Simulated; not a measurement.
**BH4O (doublet): one geometry, many settings at distance B1–H4 along a hydrogen transfer = 1.471 Å**

Aim: run BH4O (doublet) at one geometry under a spread of methods and options, and see what each costs and gives.

Program: an electronic-structure code, Gaussian basis. Level of theory: the settings change from run to run. These are calculated values, not measurements.

11 further runs of the same task are left out: 4 for a mislabelled method, 6 that didn't finish, 1 set aside as unsound or not needed.

## 1. The system

The geometry derives from fragments relaxed apart (PBE0/def2-TZVP) and kept rigid, so it is no stationary point. A hydrogen atom is moved between rigid fragments.

6 atoms, charge 0, spin multiplicity 2.

Atoms are counted from 1 here; the program's logs count them from 0.

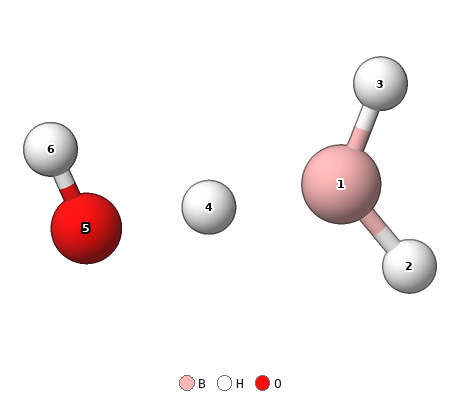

The structure; boron pink, hydrogen white, oxygen red; atoms are numbered from 1 in the order of the file.

## 2. BCCD(T) on ROHF/STO-3G

in.yaml

```yaml
crystal:
  periodic: [false, false, false]
  atoms:
    - {symbol: B, position_ang: [-1.578955, 0.030718, 0.000000]}
    - {symbol: H, position_ang: [-2.175688, 1.064290, 0.000000]}
    - {symbol: H, position_ang: [-2.175689, -1.002853, 0.000000]}
    - {symbol: H, position_ang: [-0.107955, 0.030718, 0.000000]}
    - {symbol: O, position_ang: [1.253045, 0.030718, 0.000000]}
    - {symbol: H, position_ang: [1.504904, -0.909232, 0.000000]}
basis:
  gaussian: {orbitals: STO-3G}
magnetization: {spin_polarized: false, initial_magnetization: 1}
correlation: {method: bccd_t, electrons: valence}
```

Run with:

```
dft run in.yaml --threads 1 --pin off --events-out ev --progress --plain --max-ram 2393MiB
```

Log:

```text
Functional definition: HF
  name "HF"
  cite "Fock, Z. Phys. 61, 126 (1930) doi:10.1007/BF01340294"
  parent pbe
  exchange = exact_x
  correlation = 0
182 factors; integrals over basis functions are off by at most 2.9e-5 eV
mean field evaluation 1: about -2726.3183 eV, gradient 2.4e1 eV
mean field evaluation 2: about -2726.3693 eV, gradient 2.4e1 eV
mean field evaluation 4: about -2730.6567 eV, gradient 3.4e0 eV
mean field evaluation 8: about -2731.0269 eV, gradient 2.0e-1 eV
mean field evaluation 16: about -2730.8946 eV, gradient 2.0e0 eV
mean field evaluation 32: about -2730.7924 eV, gradient 2.3e0 eV
mean field evaluation 64: about -2730.6229 eV, gradient 3.8e-4 eV
mean field evaluation 96: about -2731.0210 eV, gradient 5.7e-1 eV
mean field -2731.02752989 eV, -100.3634105665 hartree, gradient 3.9e-6 eV, S^2 0.750000; 6 other end points of the search recorded, 0 dependent functions left out
mean field evaluation 128: about -2731.1655 eV, gradient 7.5e-1 eV
determinant -2731.02752989 eV, -100.3634105665 hartree, with singles and doubles -2733.77475400 eV, -100.4643691905 hartree
determinant -2730.62290650 eV, -100.3485409311 hartree, with singles and doubles -2733.08064221 eV, -100.4388610525 hartree
2 core orbitals not correlated: weight in the atoms' cores, before any rotation towards them, 1.000 or more for the frozen orbitals, at most 0.000 for the correlated occupied ones
reference -2731.02752989 eV, -100.3634105665 hartree; 7, 6 occupied and 5, 6 virtual orbitals, 182 factors
second order -1.76328687 eV of doubles, -0.06597003 eV of singles
cycle   1  -2.75547319 eV  change   -8.2e-3 eV  update   8.4e-3
cycle   2  -2.75039109 eV  change    5.1e-3 eV  update   4.4e-3
cycle   3  -2.74679080 eV  change    3.6e-3 eV  update   2.1e-3
cycle   4  -2.74646100 eV  change    3.3e-4 eV  update   7.3e-4
cycle   5  -2.74661508 eV  change   -1.5e-4 eV  update   3.8e-4
cycle   6  -2.74693947 eV  change   -3.2e-4 eV  update   2.2e-4
cycle   7  -2.74710867 eV  change   -1.7e-4 eV  update   7.9e-5
cycle   8  -2.74714784 eV  change   -3.9e-5 eV  update   2.5e-5
cycle   9  -2.74714781 eV  change    2.2e-8 eV  update   9.0e-6
perturbative correction -0.01613218 eV, -0.0005928466 hartree
Total energy: -2733.79080988 eV, -100.4649592332 hartree
```

Wall time 0.73 s (1 thread of Arm Neoverse N1, shared host).

From the report: correlation -2.7633 eV; largest double amplitude 0.08.

## 3. CCSD on ROHF/cc-pVDZ

Edit in.yaml of step 2 so:

```diff
@@ -10,4 +10,4 @@
 basis:
-  gaussian: {orbitals: STO-3G}
+  gaussian: {orbitals: cc-pVDZ}
 magnetization: {spin_polarized: false, initial_magnetization: 1}
-correlation: {method: bccd_t, electrons: valence}
+correlation: {method: ccsd, electrons: outside_noble_gas}
```

The command is unchanged.

Log:

```text
Functional definition: HF
  name "HF"
  cite "Fock, Z. Phys. 61, 126 (1930) doi:10.1007/BF01340294"
  parent pbe
  exchange = exact_x
  correlation = 0
432 factors; integrals over basis functions are off by at most 1.4e-3 eV
mean field evaluation 1: about -2764.3907 eV, gradient 3.3e1 eV
mean field evaluation 2: about -2764.4136 eV, gradient 3.3e1 eV
mean field evaluation 4: about -2767.8508 eV, gradient 2.9e0 eV
mean field evaluation 8: about -2768.0399 eV, gradient 1.6e0 eV
mean field evaluation 16: about -2768.1522 eV, gradient 1.4e-4 eV
mean field evaluation 32: about -2767.1261 eV, gradient 8.5e0 eV
mean field evaluation 64: about -2767.3751 eV, gradient 2.1e-1 eV
mean field evaluation 96: about -2767.3704 eV, gradient 9.0e-1 eV
mean field evaluation 128: about -2764.7941 eV, gradient 3.4e-4 eV
mean field evaluation 160: about -2764.7941 eV, gradient 3.2e-2 eV
mean field -2768.15219997 eV, -101.7277170281 hartree, gradient 5.5e-6 eV, S^2 0.750000; 7 other end points of the search recorded, 0 dependent functions left out
mean field evaluation 192: about -2767.4846 eV, gradient 2.4e-2 eV
determinant -2768.15219997 eV, -101.7277170281 hartree, with singles and doubles -2776.74697959 eV, -102.0435693532 hartree
determinant -2767.37567085 eV, -101.6991801092 hartree, with singles and doubles -2775.41523406 eV, -101.9946286076 hartree
determinant -2764.79407538 eV, -101.6043082255 hartree, with singles and doubles -2774.06753983 eV, -101.9451017584 hartree
2 core orbitals not correlated: weight in the atoms' cores, before any rotation towards them, 1.000 or more for the frozen orbitals, at most 0.000 for the correlated occupied ones
reference -2768.15219997 eV, -101.7277170281 hartree; 7, 6 occupied and 39, 40 virtual orbitals, 432 factors
second order -7.37949305 eV of doubles, -0.15474472 eV of singles
cycle   1  -8.59476730 eV  change    1.2e-5 eV  update   2.4e-3
cycle   2  -8.59586305 eV  change   -1.1e-3 eV  update   1.6e-3
cycle   3  -8.59623569 eV  change   -3.7e-4 eV  update   1.1e-3
cycle   4  -8.59657883 eV  change   -3.4e-4 eV  update   4.3e-4
cycle   5  -8.59743103 eV  change   -8.5e-4 eV  update   1.6e-4
cycle   6  -8.59768615 eV  change   -2.6e-4 eV  update   4.9e-5
cycle   7  -8.59770620 eV  change   -2.0e-5 eV  update   2.1e-5
cycle   8  -8.59768383 eV  change    2.2e-5 eV  update   8.9e-6
cycle   9  -8.59768654 eV  change   -2.7e-6 eV  update   3.5e-6
Total energy: -2776.74988651 eV, -102.0436761806 hartree
```

Wall time 5.5 s (1 thread of Arm Neoverse N1, shared host).

From the report: correlation -8.5977 eV; T1 0.040; largest double amplitude 0.05.

## 4. CCSD(T) on UHF/STO-3G

Edit in.yaml of step 3 so:

```diff
@@ -10,4 +10,5 @@
 basis:
-  gaussian: {orbitals: cc-pVDZ}
-magnetization: {spin_polarized: false, initial_magnetization: 1}
-correlation: {method: ccsd, electrons: outside_noble_gas}
+  gaussian: {orbitals: STO-3G}
+magnetization: {spin_polarized: true, initial_magnetization: 1}
+correlation: {method: ccsd_t, electrons: outside_noble_gas}
+output: {forces: true}
```

The command is unchanged.

Log:

```text
Functional definition: HF
  name "HF"
  cite "Fock, Z. Phys. 61, 126 (1930) doi:10.1007/BF01340294"
  parent pbe
  exchange = exact_x
  correlation = 0
182 factors; integrals over basis functions are off by at most 2.9e-5 eV
mean field evaluation 1: about -2726.7099 eV, gradient 1.9e1 eV
mean field evaluation 2: about -2726.7622 eV, gradient 1.9e1 eV
mean field evaluation 4: about -2730.9455 eV, gradient 3.6e0 eV
mean field evaluation 8: about -2731.2413 eV, gradient 5.0e-2 eV
mean field evaluation 16: about -2730.8907 eV, gradient 3.6e0 eV
mean field evaluation 32: about -2731.0841 eV, gradient 3.1e0 eV
mean field evaluation 64: about -2726.0792 eV, gradient 5.3e0 eV
mean field evaluation 96: about -2726.9805 eV, gradient 1.5e-3 eV
mean field evaluation 128: about -2726.3865 eV, gradient 5.4e-3 eV
mean field evaluation 160: about -2731.2380 eV, gradient 2.1e-1 eV
mean field -2731.23560698 eV, -100.3710572584 hartree, gradient 2.5e-6 eV, S^2 0.791019; 6 other end points of the search recorded, 0 dependent functions left out
determinant -2731.23560698 eV, -100.3710572584 hartree, with singles and doubles -2733.77597432 eV, -100.4644140362 hartree
determinant -2730.66304725 eV, -100.3500160765 hartree, with singles and doubles -2733.08067787 eV, -100.4388623632 hartree
2 core orbitals not correlated: weight in the atoms' cores, before any rotation towards them, 1.000 or more for the frozen orbitals, at most 0.000 for the correlated occupied ones
reference -2731.23560698 eV, -100.3710572584 hartree; 7, 6 occupied and 5, 6 virtual orbitals, 182 factors
second order -1.67482227 eV of doubles, -0.00000000 eV of singles
cycle   1  -2.54042059 eV  change   -5.3e-5 eV  update   1.3e-3
cycle   2  -2.54062616 eV  change   -2.1e-4 eV  update   8.9e-4
cycle   3  -2.54106931 eV  change   -4.4e-4 eV  update   6.2e-4
cycle   4  -2.54131545 eV  change   -2.5e-4 eV  update   1.6e-4
cycle   5  -2.54148736 eV  change   -1.7e-4 eV  update   6.9e-5
cycle   6  -2.54158185 eV  change   -9.4e-5 eV  update   2.6e-5
cycle   7  -2.54160741 eV  change   -2.6e-5 eV  update   1.1e-5
cycle   8  -2.54160534 eV  change    2.1e-6 eV  update   6.9e-6
cycle   9  -2.54159296 eV  change    1.2e-5 eV  update   3.3e-6
cycle  10  -2.54159037 eV  change    2.6e-6 eV  update   1.3e-6
cycle  11  -2.54159124 eV  change   -8.8e-7 eV  update   5.7e-7
cycle  12  -2.54159210 eV  change   -8.6e-7 eV  update   2.6e-7
perturbative correction -0.01410520 eV, -0.0005183564 hartree
the calculation of the forces begins
Total energy: -2733.79130427 eV, -100.4649774018 hartree
Atom 0 at    -1.578955     0.030718     0.000000 Å, force     2.644261    -0.098456     0.000000 eV/Å
Atom 1 at    -2.175688     1.064290     0.000000 Å, force     0.183055    -0.169270    -0.000000 eV/Å
Atom 2 at    -2.175689    -1.002853     0.000000 Å, force     0.144507     0.157755     0.000000 eV/Å
Atom 3 at    -0.107955     0.030718     0.000000 Å, force    -3.502000    -0.087194     0.000000 eV/Å
Atom 4 at     1.253045     0.030718     0.000000 Å, force    -0.117250     4.190211    -0.000000 eV/Å
Atom 5 at     1.504904    -0.909232     0.000000 Å, force     0.647427    -3.993046     0.000000 eV/Å
Dipole moment:     0.032477    -0.234697    -0.000000 e Å
```

Run time: 0.78 s. Hardware: 1 thread of Arm Neoverse N1, shared host.

From the report: ⟨S²⟩ of the determinant 0.791 (pure doublet: 0.75); correlation -2.5557 eV; T1 0.012; largest double amplitude 0.07.

## 5. NEVPT2(3,3)/6-31G*

Edit in.yaml of step 4 so:

```diff
@@ -10,5 +10,6 @@
 basis:
-  gaussian: {orbitals: STO-3G}
-magnetization: {spin_polarized: true, initial_magnetization: 1}
-correlation: {method: ccsd_t, electrons: outside_noble_gas}
+  gaussian: {orbitals: "6-31G*"}
+magnetization: {spin_polarized: false, initial_magnetization: 1}
+correlation: {method: sc_nevpt2, electrons: valence, active_space: {window: {electrons: 3, orbitals: 3}}}
+scf: {lower_state_search: light}
 output: {forces: true}
```

The command is unchanged.

Log:

```text
Functional definition: HF
  name "HF"
  cite "Fock, Z. Phys. 61, 126 (1930) doi:10.1007/BF01340294"
  parent pbe
  exchange = exact_x
  correlation = 0
392 factors; integrals over basis functions are off by at most 1.0e-3 eV
mean field evaluation 1: about -2763.8577 eV, gradient 3.4e1 eV
mean field evaluation 2: about -2763.8736 eV, gradient 3.4e1 eV
mean field evaluation 4: about -2767.4213 eV, gradient 3.0e0 eV
mean field evaluation 8: about -2767.6204 eV, gradient 1.6e0 eV
mean field evaluation 16: about -2766.6939 eV, gradient 8.2e0 eV
mean field evaluation 32: about -2767.7198 eV, gradient 2.6e-1 eV
mean field -2767.73038608 eV, -101.7122156533 hartree, gradient 9.0e-6 eV, S^2 0.750000; 6 other end points of the search recorded, 0 dependent functions left out
reference -2767.73038608 eV, -101.7122156533 hartree; 9, 8 occupied and 29, 30 virtual orbitals, 392 factors
state -2768.51724264 eV, -101.7411320985 hartree
state -2768.51724264 eV, -101.7411320985 hartree; corrected -2774.69029177 eV, -101.9679874699 hartree
the calculation of the forces begins
Total energy: -2774.69029177 eV, -101.9679874699 hartree
Atom 0 at    -1.578955     0.030718     0.000000 Å, force     0.379527    -0.058088    -0.000000 eV/Å
Atom 1 at    -2.175688     1.064290     0.000000 Å, force     0.373142     0.042829    -0.000000 eV/Å
Atom 2 at    -2.175689    -1.002853     0.000000 Å, force     0.319643    -0.052248     0.000000 eV/Å
Atom 3 at    -0.107955     0.030718     0.000000 Å, force     0.414991    -0.199368     0.000000 eV/Å
Atom 4 at     1.253045     0.030718     0.000000 Å, force    -1.140739     0.612674     0.000000 eV/Å
Atom 5 at     1.504904    -0.909232     0.000000 Å, force    -0.346563    -0.345799    -0.000000 eV/Å
Dipole moment:    -0.331418    -0.322882    -0.000000 e Å
```

Run time: 1.8 s. Hardware: 1 thread of Arm Neoverse N1, shared host.

From the report: 9 determinants; active occupations 1.96, 1.00, 0.04.

## 6. All runs side by side

Where basis and cores are those of an earlier UCCSDT(Q)/cc-pVDZ run (-2776.9608 eV), and the state is the same kind, the miss against it is given.

```csv
level,correlated,functions,energy (eV),from UCCSDT(Q) (meV),time
BCCD(T) on ROHF/STO-3G,valence,14,-2733.7908,,0.73 s
CCSD on ROHF/cc-pVDZ,outside noble gas,48,-2776.7499,210.9,5.5 s
CCSD(T) on UHF/STO-3G,outside noble gas,14,-2733.7913,,0.78 s
"NEVPT2(3,3)/6-31G*",valence,38,-2774.6903,,1.8 s
```

## 7. What came out

| quantity | value |
| --- | --- |
| runs | 4 |
| quickest | BCCD(T) on ROHF/STO-3G, 0.73 s |
| slowest | CCSD on ROHF/cc-pVDZ, 5.5 s |

Total energies in different bases, with other cores or another treatment of relativity can't be set against each other. CCSD on ROHF/cc-pVDZ took 8 times as long as BCCD(T) on ROHF/STO-3G; the jobs differ in more than the method.
